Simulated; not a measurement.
## Preparing KIO3 (R3m) as a host crystal

Aim: the runs on the perfect crystal KIO3 (R3m) that a defect calculation needs first.

Program: an electronic-structure code. Level of theory: plane-wave PAW DFT, PBEsol; relaxation of the host's cell and atoms, in the first sound run; inputs show where later runs differ. Results are calculated unless marked as measured.

## (1) Starting point

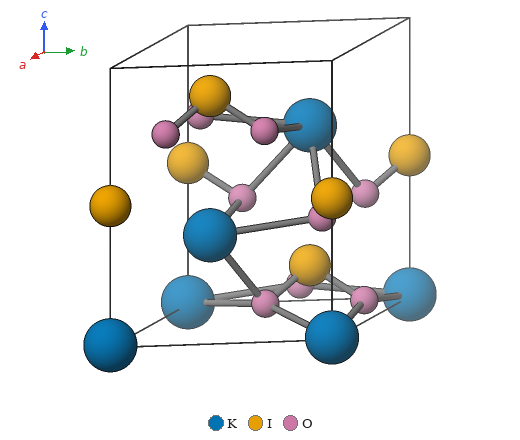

The starting structure, seen slightly off an axis (potassium blue, iodine orange, oxygen pink). This picture shows the conventional cell, with its axes. Bonds to atoms that aren't drawn are left out. Some periodic images of atoms are drawn too.

## (2) Host cell relaxation

Cell and atoms are relaxed together, until forces and stress fall under their thresholds.

cell/input.yaml reads:

```yaml
crystal:
  lattice:
    - [3.1016179, 1.7907199, 2.6214584]
    - [-3.1016179, 1.7907199, 2.6214584]
    - [0.0, -3.5814399, 2.6214584]
  atoms:
    - { symbol: K, position: [0.00833647, 0.00833647, 0.00833647] }
    - { symbol: I, position: [0.50685166, 0.50685166, 0.50685166] }
    - { symbol: O, position: [0.54541625, 0.54541625, 0.09908368] }
    - { symbol: O, position: [0.09908368, 0.54541625, 0.54541625] }
    - { symbol: O, position: [0.54541625, 0.09908368, 0.54541625] }
basis:
  ecutwfc: 420
  xc_grid: 2
hamiltonian:
  xc: pbesol
kpoints:
  mp_grid: { grid: [6, 6, 6] }
scf:
  occupations: { method: fixed }
  max_iter: 100
relax:
  f_tol: 0.005
  max_steps: 60
  cell: {}
output:
  forces: true
  stress: true
checkpoint:
  write: "../cell.run"
  compress: false
  write_wavefunctions: false
  write_every: 100000
```

Run with:

```
> dft run input.yaml --threads 4 --pin off --max-ram 14131MiB --backend cpu --events-out ev --progress --plain --runs-dir out
```

Numbers of over 12 decimals in the logs are rounded to 6 here.

Output:

```text
[... repeated set-up lines and file paths are left out, and long positions are rounded to six places ...]
Engine: dft, aarch64-unknown-linux-gnu
Pseudopotentials: kind: paw
Pseudopotential: K, paw, valence charge 9, recommended cutoff 420 eV (normal), K.paw
Pseudopotential: I, paw, valence charge 17, recommended cutoff 420 eV (normal), I.paw
Pseudopotential: O, paw, valence charge 6, recommended cutoff 420 eV (normal), O.paw
Functional definition: PBEsol
  exchange = pbesol_x
  correlation = pbesol_c
Crystal: 5 atoms, lattice volume = 87.360 Å³
Basis set: ecut = 420 eV, 1743 PW (Γ), exchange–correlation on 60×60×60 points (8 copies of the dense FFT grid, shifted against one another)
Bands: 27, of which v1, the nominal top of the filled ones, is band 22 counted from 1 (21 counted from 0)
Symmetry: 6 space group operations
Space group: R3m (ITA 160), of the structure as read, at distance tolerance 4.4e-5 Å
k-points: 32 of 216 (time reversal used)
Non-local potential: K, projectors of the file, l = 0: 3, l = 1: 2, l = 2: 2
Non-local potential: I, projectors of the file, l = 0: 2, l = 1: 2, l = 2: 2, l = 3: 2
Non-local potential: O, projectors of the file, l = 0: 2, l = 1: 2, l = 2: 1
PAW form: soft (Blöchl's): semilocal exchange-correlation on the pseudo side does not see the compensation charge
PAW frozen core: K, regenerated for the run's functional, and the local potential with it (the file was generated under x = pbe(κ = 0.804, μ = 0.219515), c = pbe(β = 0.066725))
PAW frozen core: I, regenerated for the run's functional, and the local potential with it (the file was generated under x = pbe(κ = 0.804, μ = 0.219515), c = pbe(β = 0.066725))
PAW frozen core: O, regenerated for the run's functional, and the local potential with it (the file was generated under x = pbe(κ = 0.804, μ = 0.219515), c = pbe(β = 0.066725))
PAW one-centre angular grid: K, 110 points (default); XC on 64 Gauss nodes
PAW one-centre angular grid: I, 590 points (default); XC on 64 Gauss nodes
PAW one-centre angular grid: O, 110 points (default); XC on 64 Gauss nodes
Initial density: superposition of atomic densities (neutral atoms: chi_scale 0, normalization atom), corrected by the library's trained network
Initial wavefunctions: pseudopotential atomic-orbital guess
Functional: x = pbesol(κ = 0.804, μ = 0.123457), c = pbesol(β = 0.046)
SCF iter   1: F=—  HF=-10628.139407 eV  |F-HF|=—  |Δ(HF+E_count)|=         —  Δρ=1.24e-2  dr2=1.09e-1  ethr=1.77e-3  ⟨swp⟩=5.0  Hψ=4088  notcnv=0  defer=87
preconditioner: auto → Resta (q_TF=auto, 2.434 Å⁻¹)  ε∞=3.6  [insulator: Δε(μ)=2.397 eV  Ē_g=14.017 eV  n_scr=20 (ndim 8)  ℏωp=22.5 eV  f_vac=0.082  ε∞_Penn≈3.6]
SCF iter   2: F=—  HF=-10628.111886 eV  |F-HF|=—  |Δ(HF+E_count)|=   2.75e-2  Δρ=3.09e-3  dr2=4.41e-3  ethr=2.49e-4  ⟨swp⟩=3.0  Hψ=1717  notcnv=0  defer=94
SCF iter   3: F=—  HF=-10628.111059 eV  |F-HF|=—  |Δ(HF+E_count)|=   8.27e-4  Δρ=1.13e-3  dr2=5.55e-4  ethr=1.00e-5  ⟨swp⟩=3.0  Hψ=1489  notcnv=0  defer=94
SCF iter   4: F=—  HF=-10628.111281 eV  |F-HF|=—  |Δ(HF+E_count)|=   2.22e-4  Δρ=1.63e-4  dr2=2.27e-5  ethr=1.26e-6  ⟨swp⟩=2.1  Hψ=1492  notcnv=0  defer=94
SCF iter   5: F=—  HF=-10628.111355 eV  |F-HF|=—  |Δ(HF+E_count)|=   7.40e-5  Δρ=3.05e-5  dr2=1.24e-6  ethr=5.16e-8  ⟨swp⟩=2.0  Hψ=1266  notcnv=0  defer=87
SCF iter   6: F=—  HF=-10628.111356 eV  |F-HF|=—  |Δ(HF+E_count)|=   8.69e-7  Δρ=1.14e-5  dr2=1.15e-7  ethr=2.27e-10  ⟨swp⟩=5.0  Hψ=3585  notcnv=0
SCF iter   7: F=-10628.111356 eV  HF=-10628.111356 eV  |F-HF|=4.85e-9  |Δ(HF+E_count)|=   8.14e-8  Δρ=2.69e-6  dr2=8.49e-9  ethr=2.27e-10  ⟨swp⟩=4.0  Hψ=2921  notcnv=0
SCF 1 converged in 7 iterations: F = -10628.111356 eV  dr2 = 8.49e-9
  greatest PAW one-centre occupation: 1.000 electrons in one spin orbital (limit 2), on the I atom at site 1 (counted from 0), in its partial waves of l = 2
relax step   1: F+E_penalty+E_count = -10628.11135619 eV  Δ(F+E_penalty+E_count) = +0.000e0 eV  max|allowed force component| = 6.803e-1 eV/Å  Δτ_max = 0.0000 Å  P = +1.275 GPa  Ω = 87.360 Å³  (7 SCF iters, dr2 threshold 1.00e-7 eV, accepted)
[... the SCF cycles and remarks between the steps are left out from here to the last step ...]
relax step   2: F+E_penalty+E_count = -10628.12822842 eV  Δ(F+E_penalty+E_count) = -1.687e-2 eV  max|allowed force component| = 3.463e-1 eV/Å  Δτ_max = 0.0204 Å  P = +0.588 GPa  Ω = 86.438 Å³  energy of the carried Pulay correction = +2.570e-3 eV  (6 SCF iters, dr2 threshold 5.00e-7 eV, accepted)
relax step   3: F+E_penalty+E_count = -10628.12959276 eV  Δ(F+E_penalty+E_count) = -1.364e-3 eV  max|allowed force component| = 1.478e-1 eV/Å  Δτ_max = 0.0208 Å  P = -0.240 GPa  Ω = 86.506 Å³  energy of the carried Pulay correction = +2.382e-3 eV  (6 SCF iters, dr2 threshold 5.00e-7 eV, accepted)
relax step   4: F+E_penalty+E_count = -10628.13127108 eV  Δ(F+E_penalty+E_count) = -1.678e-3 eV  max|allowed force component| = 4.720e-3 eV/Å  Δτ_max = 0.0141 Å  P = +0.003 GPa  Ω = 86.198 Å³  energy of the carried Pulay correction = +3.245e-3 eV  (5 SCF iters, dr2 threshold 5.00e-7 eV, accepted)
relax step   5: F+E_penalty+E_count = -10628.12816557 eV  Δ(F+E_penalty+E_count) = +3.106e-3 eV  max|allowed force component| = 4.420e-3 eV/Å  Δτ_max = 0.0000 Å  P = -0.057 GPa  Ω = 86.198 Å³  stress off target by 7.34e-2 GPa  SCF on the basis re-selected at this cell (its energy is not comparable with the rows above)  (6 SCF iters)
relax step   6: F+E_penalty+E_count = -10628.12858580 eV  Δ(F+E_penalty+E_count) = -4.202e-4 eV  max|allowed force component| = 4.802e-3 eV/Å  Δτ_max = 0.0020 Å  P = -0.003 GPa  Ω = 86.061 Å³  energy of the carried Pulay correction = +3.822e-4 eV  (5 SCF iters, dr2 threshold 1.35e-8 eV, accepted)
iter 1 solved again at ethr=4.52e-8 eV; its pass at ethr=3.10e-3 eV (dr2=1.99e-5 eV) is discarded
SCF iter   1: F=—  HF=-10628.127879 eV  |F-HF|=—  |Δ(HF+E_count)|=         —  Δρ=1.86e-5  dr2=5.59e-8  ethr=4.52e-8  ⟨swp⟩=3.2  Hψ=6610  notcnv=0  defer=94
SCF iter   2: F=—  HF=-10628.127949 eV  |F-HF|=—  |Δ(HF+E_count)|=   6.98e-5  Δρ=9.78e-6  dr2=2.03e-8  ethr=1.27e-10  ⟨swp⟩=2.1  Hψ=1515  notcnv=0  defer=93
SCF iter   3: F=—  HF=-10628.127949 eV  |F-HF|=—  |Δ(HF+E_count)|=   2.22e-8  Δρ=4.03e-6  dr2=3.64e-9  ethr=4.61e-11  ⟨swp⟩=2.3  Hψ=1089  notcnv=0  defer=93
SCF iter   4: F=—  HF=-10628.127949 eV  |F-HF|=—  |Δ(HF+E_count)|=   5.19e-9  Δρ=4.93e-7  dr2=2.47e-10  ethr=8.27e-12  ⟨swp⟩=2.1  Hψ=1239  notcnv=0  defer=93
SCF iter   5: F=-10628.127949 eV  HF=-10628.127949 eV  |F-HF|=1.82e-12  |Δ(HF+E_count)|=  1.11e-10  Δρ=1.52e-7  dr2=2.47e-11  ethr=1.00e-12  ⟨swp⟩=4.6  Hψ=3004  notcnv=0
SCF 7 converged in 5 iterations: F = -10628.127949 eV  dr2 = 2.47e-11
relax step   7: F+E_penalty+E_count = -10628.12794902 eV  Δ(F+E_penalty+E_count) = +6.368e-4 eV  max|allowed force component| = 4.754e-3 eV/Å  Δτ_max = 0.0000 Å  P = -0.007 GPa  Ω = 86.061 Å³  stress off target by 9.75e-3 GPa  SCF on the basis re-selected at this cell (its energy is not comparable with the rows above)  (5 SCF iters)
basis re-selected at this cell: Δ(F+E_penalty+E_count) = +6.368e-4 eV, ΔP = -0.004 GPa vs the last step (what re-selecting the basis moved, of the pressure what is left beyond the Pulay correction that the steps carried, after the strain that the cell walked [...]
SCF converged after 5 iterations
Free energy (F): -10628.127949 eV
Harris-Foulkes:  -10628.127949 eV  (|F-HF|=1.82e-12)
Internal energy: -10628.127949 eV  (E = F + TS)
E sigma→0 (E₀):  -10628.127949 eV
Fermi energy:    5.752901 eV
--- Per-component energies (eV) ---
  E_band       = -529.695893
  E_kinetic    = 968.670994
  E_local      = -3819.799285  (includes V_loc(G=0)·N_el)
  E_nonlocal   = 68.536403
  E_hartree    = 1687.496913
  E_xc         = -479.801364
  E_vxc        = -573.246355  (∫ρ·V_xc dr)
  E_paw        = -5952.776821  (= ΣΔE_a)
  E_vpaw       = -548.858724  (= ΣTr[D̂ρ^β])
  E_aug_tail   = 0.007227  (compensation charges beyond the density's cutoff)
  E_ewald      = -3101.087907
  E_core_change = 0.625891  (= ΣΔE_core)
  E_smearing   = -0.000000  (= −TS)
  E_closure    = -0.000000  (closes the sum)
  Σ components = -10628.127949   (vs F -10628.127949, Δ=0.00e0)
--- Forces (eV/Å), atoms counted from 1 ---
  atom   1  K     -0.00000000    -0.00000000     0.00216790
  atom   2  I      0.00000000    -0.00000000     0.00475459
  atom   3  O     -0.00000000    -0.00063036    -0.00230597
  atom   4  O      0.00054590     0.00031518    -0.00230597
  atom   5  O     -0.00054590     0.00031518    -0.00230597
  max |Σ_I F_I| component: 4.57e-6 eV/Å
--- Stress (GPa, compression-positive) ---
       -0.009748       0.000000       0.000000
        0.000000      -0.009748      -0.000000
        0.000000      -0.000000      -0.002189
  P = ⅓ Tr σ = -0.0072 GPa (-0.072 kbar)
--- Relaxed structure (5 steps of the walk, 5 accepted, 2 SCFs on fresh bases) ---
  F+E_penalty+E_count = -10628.12794902 eV   max|allowed force component| = 4.754e-3 eV/Å   (the final SCF, on the basis selected at the relaxed cell)
  cell:  # Å, volume = 86.0609 Å³
    - [3.083998, 1.780547, 2.612083]
    - [-3.083998, 1.780547, 2.612083]
    - [0, -3.561094, 2.612083]
  atoms:
    - { symbol: K, position: [0.005142, 0.005142, 0.005142] }
    - { symbol: I, position: [0.508768, 0.508768, 0.508768] }
    - { symbol: O, position: [0.548252, 0.548252, 0.094691] }
    - { symbol: O, position: [0.094691, 0.548252, 0.548252] }
    - { symbol: O, position: [0.548252, 0.094691, 0.548252] }
```

Elapsed: 12 s, on 4 threads of Arm Neoverse V1, shared host; peak memory 0.39 GiB.

Relaxation path:

```csv
step,energy less that of the first step (eV),largest force component (eV/Å),pressure (GPa),volume (Å³)
1,0.0000,0.6803,1.28,87.36
2,-0.0169,0.3463,0.59,86.44
3,-0.0182,0.1478,-0.24,86.51
4,-0.0199,0.0047,0.00,86.20
5,-0.0168,0.0044,-0.06,86.20
6,-0.0172,0.0048,0.00,86.06
7*,-0.0166,0.0048,-0.01,86.06
```

Relaxation steps marked * repeat the geometry before them on a plane-wave basis chosen anew for their cell, so energy and pressure can jump there. The log counts 2 steps on a newly chosen plane-wave basis, not all of them marked here; energy and pressure can jump at such steps.

Forces are held to the 6 operations that the run works with; a distortion that breaks them can't arise in this run.

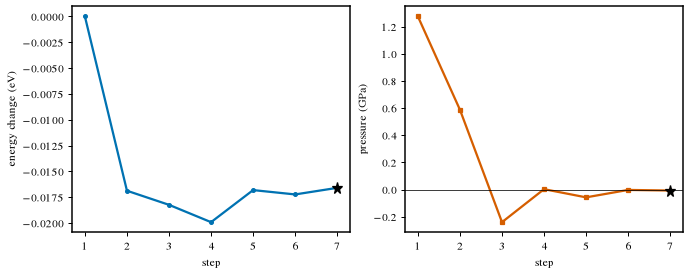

Energy and pressure along the relaxation. Stars mark steps on a basis chosen anew.

```csv
"conventional cell, symmetrised",before,after,change
a (Å),6.203,6.168,-0.6 %
b (Å),6.203,6.168,-0.6 %
c (Å),7.864,7.836,-0.4 %
volume (Å³/atom),17.47,17.21,-1.5 %
```

The atoms that moved most (Å, as changes of fractional coordinates times the final cell):

```csv
atom,dx,dy,dz,length
O3,0.000,0.026,0.003,0.026
O5,0.022,-0.013,0.003,0.026
O4,-0.022,-0.013,0.003,0.026
K1,0.000,0.000,-0.025,0.025
I2,0.000,0.000,0.015,0.015
```

Final coordinates:

```xyz
5
Lattice="3.0840 1.7805 2.6121 -3.0840 1.7805 2.6121 0.0000 -3.5611 2.6121" Properties=species:S:1:pos:R:3 pbc="T T T"
K     0.0000    0.0000    0.0403
I     0.0000    0.0000    3.9868
O     0.0000    1.6152    3.1115
O    -1.3988   -0.8076    3.1115
O     1.3988   -0.8076    3.1115
```

This step gave:

```
pressure : -0.007228 GPa
```

The relaxation ends with a largest force component of 0.0048 eV/Å and a pressure of -0.01 GPa.

## (3) Dielectric tensors of the host

The response to a uniform electric field gives the electronic dielectric tensor.

This step: plane-wave PAW DFPT, PBEsol; dielectric tensors, Born charges and zone-centre modes of the host.

eps/input.yaml reads:

```yaml
crystal:
  lattice:
    - [3.0839976954, 1.780546883, 2.6120833327]
    - [-3.0839976954, 1.780546883, 2.6120833327]
    - [0.0, -3.5610938159, 2.6120832987]
  atoms:
    - { symbol: K, position: [0.0051421109, 0.0051421109, 0.0051421109] }
    - { symbol: I, position: [0.5087677431, 0.5087677431, 0.5087677431] }
    - { symbol: O, position: [0.5482519636, 0.5482519636, 0.0946905289] }
    - { symbol: O, position: [0.0946905289, 0.5482519636, 0.5482519636] }
    - { symbol: O, position: [0.5482519636, 0.0946905289, 0.5482519636] }
basis:
  ecutwfc: 420
hamiltonian:
  xc: pbesol
kpoints:
  mp_grid: { grid: [6, 6, 6] }
scf:
  occupations: { method: fixed }
  max_iter: 100
phonons:
  method: dfpt
  dielectric: true
  rigid_motions: translations
```

Output:

```text
[...]
Crystal: 5 atoms, lattice volume = 86.061 Å³
Basis set: ecut = 420 eV, 1707 PW (Γ), exchange–correlation on 60×60×60 points (8 copies of the dense FFT grid, shifted against one another)
Bands: 27, of which v1, the nominal top of the filled ones, is band 22 counted from 1 (21 counted from 0)
Symmetry: 6 space group operations
k-points: 112 of 216 (irreducible under 1 space group operation, time reversal used)
[...]
SCF iter   1: F=—  HF=-10628.157137 eV  |F-HF|=—  |Δ(HF+E_count)|=         —  Δρ=1.27e-2  dr2=1.14e-1  ethr=1.77e-3  ⟨swp⟩=5.0  Hψ=14306  notcnv=0  defer=310
[...]
SCF iter   9: F=-10628.127949 eV  HF=-10628.127949 eV  |F-HF|=5.46e-12  |Δ(HF+E_count)|=  6.08e-10  Δρ=1.89e-7  dr2=2.31e-11  ethr=1.00e-12  ⟨swp⟩=15.5  Hψ=24161  notcnv=0
SCF 1 converged in 9 iterations: F = -10628.127949 eV  dr2 = 2.31e-11
[...]
NSCF: frozen V_eff on 6 k-points
DFPT response loops at Γ: preconditioner auto → none (the input reference at scf.mixing.eps_inf says where Resta's filter doesn't serve); β = 0.50; Broyden in place of MSR1
── the response to a field inside a basis, on 8×8×8 k-points: an SCF that follows is theirs, and a resumed run solves both again ──
Bands: 23, of which v1, the nominal top of the filled ones, is band 22 counted from 1 (21 counted from 0)
k-points: 60 of 512 (time reversal used)
[...]
Eigensolver: Dense (60 Hₖ)
SCF iter   1: F=—  HF=-10628.125692 eV  |F-HF|=—  |Δ(HF+E_count)|=         —  Δρ=4.03e-4  dr2=2.65e-5  ethr=1.00e-1
[...]
SCF iter   4: F=-10628.125695 eV  HF=-10628.125695 eV  |F-HF|=5.82e-10  |Δ(HF+E_count)|=   4.81e-7  Δρ=4.05e-6  dr2=1.65e-8  ethr=2.22e-9
SCF 1 converged in 4 iterations: F = -10628.125695 eV  dr2 = 1.65e-8
[...]
WARN: field response: ε∞ stands inside a basis, on 8×8×8 points; [...]
SCF converged after 9 iterations
Free energy (F): -10628.127949 eV
[...]
Internal energy: -10628.127949 eV  (E = F + TS)
E sigma→0 (E₀):  -10628.127949 eV
Fermi energy:    5.752897 eV
[...]
--- Band table (eV; the first three rows and the last of 112) ---
[...]
[... further k-points left out ...]
--- Phonons (Γ-DFPT): 7 representative perturbations + reference, on 112 of 216 k-points (Σ response iterations 23) ---
  k mesh reduced under 1 symmetry operation, with k and −k counted as one. Each operation leaves every solved perturbation unchanged. A smaller set is not considered because the run solves the response to a homogeneous field
  ASR residual: 1.549e-4 → 0.000e0 eV/Å²; symmetrization residual: 3.505e-6 eV/Å²
  ASR residual per site (eV/Å²): 7.98e-5 1.55e-4 1.90e-5 1.64e-5 1.64e-5
  Γ frequencies (cm⁻¹): 0.00 0.00 0.00 87.69 87.69 90.50 110.66 167.61 167.61 272.28 272.28 315.98 655.39 655.39 693.74
  ε∞ (high-frequency dielectric tensor):
        4.302123    -0.000000     0.000000
       -0.000000     4.302123     0.000000
        0.000000     0.000000     3.659764
  ε⁰ (static dielectric tensor: ions relaxed, cell fixed):
       11.568213    -0.000000    -0.000000
       -0.000000    11.568213     0.000000
       -0.000000     0.000000     8.863167
  ε⁰ − ε∞ (ionic part):
        7.266090    -0.000000    -0.000000
       -0.000000     7.266090     0.000000
       -0.000000     0.000000     5.203403
  softest optical mode at Γ: 87.69 cm⁻¹; the repairs (sum rule, projections) moved no ω² at Γ by more than (1.21 cm⁻¹)²
  Born effective charges Z* (e; rows j = field, columns β = displacement):
    site 0:
         1.26260   -0.00000   -0.00000
        -0.00000    1.26260    0.00000
         0.00000    0.00000    1.20336
    site 1:
         4.55652   -0.00000   -0.00000
        -0.00000    4.55652    0.00000
         0.00000    0.00000    3.36761
    site 2:
        -0.95774    0.00000   -0.00000
         0.00000   -2.92167    1.39079
         0.00000    0.66989   -1.52365
    site 3:
        -2.43069   -0.85041   -1.20446
        -0.85041   -1.44872   -0.69539
        -0.58015   -0.33495   -1.52365
    site 4:
        -2.43069    0.85041    1.20446
         0.85041   -1.44872   -0.69539
         0.58015   -0.33495   -1.52365
  Z* charge neutrality: 5.415e-3 e pre-enforcement
  solved inside a basis spanned on kpoints, on 8×8×8 k-points, its susceptibility summed on 10×10×10: ε∞ is read to err by 1.7e-2, Z* by 3.7e-2 e (field_mesh: kpoints solves on kpoints); Z* is corrected for what the basis lacks
  optical modes at Γ without the LO–TO term, one row a degenerate level:
      ω (cm⁻¹)  modes    IR ((D/Å)²/amu)
         87.69      2             3.1842
         90.50      1             1.1775
        110.66      1             0.0000
        167.61      2             0.2754
        272.28      2             3.0322
        315.98      1             4.7470
        655.39      2            52.2021
        693.74      1             8.9760
  optical modes at Γ + LO–TO along q̂ = [1.0000, 0.0000, 0.0000]:
      ω (cm⁻¹)  modes    IR ((D/Å)²/amu)
         87.69      1             1.5921
         90.50      1             1.1775
        110.66      1             0.0000
        116.48      1             0.6372
        167.61      1             0.1377
        169.69      1             0.1055
        272.28      1             1.5161
        284.43      1             0.8945
[...]
optical modes at Γ + LO–TO along q̂ = [0.0000, 1.0000, 0.0000]:
      ω (cm⁻¹)  modes    IR ((D/Å)²/amu)
[...]
315.98      1             4.7470
        655.39      1            26.1011
        693.74      1             8.9760
        765.02      1            27.7097
  optical modes at Γ + LO–TO along q̂ = [0.0000, 0.0000, 1.0000]:
      ω (cm⁻¹)  modes    IR ((D/Å)²/amu)
         87.69      2             3.1842
        110.66      1             0.0000
        116.18      1             0.5134
        167.61      2             0.2754
        272.28      2             3.0322
        359.02      1             3.7749
        655.39      2            52.2021
        740.14      1            10.6122
```

Elapsed: 94 s, on 4 threads; peak memory 1.4 GiB.

Electronic dielectric tensor:

```
4.30 0.00 0.00
0.00 4.30 0.00
0.00 0.00 3.66
```

Static dielectric tensor:

```
11.57  0.00  0.00
 0.00 11.57  0.00
 0.00  0.00  8.86
```

The principal values of the electronic dielectric tensor are 3.66, 4.30 and 4.30. The principal values of the static dielectric tensor are 8.86, 11.57 and 11.57.

(Continued in part 2 of 3.)

[Logs are printed without paths, hosts, clocks, repeated set-up lines and the standing remarks that a program may print on its own settings, such as how far it seeks lower states.]

[Hosts, paths, dates, database ids (printed as entryN), source tags and the programs' standing remarks are cut or masked in the printed files.]

[Runs of the host that timed out are not shown.]

[For some hosts the program warned that the k-mesh of the response run may be too coarse for force constants and the static dielectric constant; such warnings are not always shown.]
